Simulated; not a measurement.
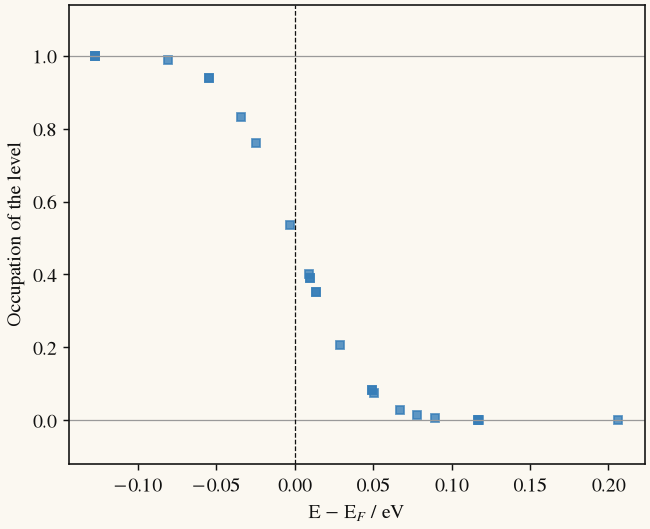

Occupations of the one-electron levels of the k mesh against their energy, from a run on Cs2KTaF6, space group Fm-3m (No. 225), 10 atoms in the cell, with the program.

**Name the smearing function and its width.**

Gaussian smearing with a width of 0.05 eV. The occupations stay between 0 and 1 and die off fast, as an error function; the slope at the Fermi level is 1/(√π × width).

Time and hardware: the run behind this (10 atoms in its input) took 28 s (wall time) on one thread of Arm Neoverse V2. The host was shared with other jobs. The program was a development build.
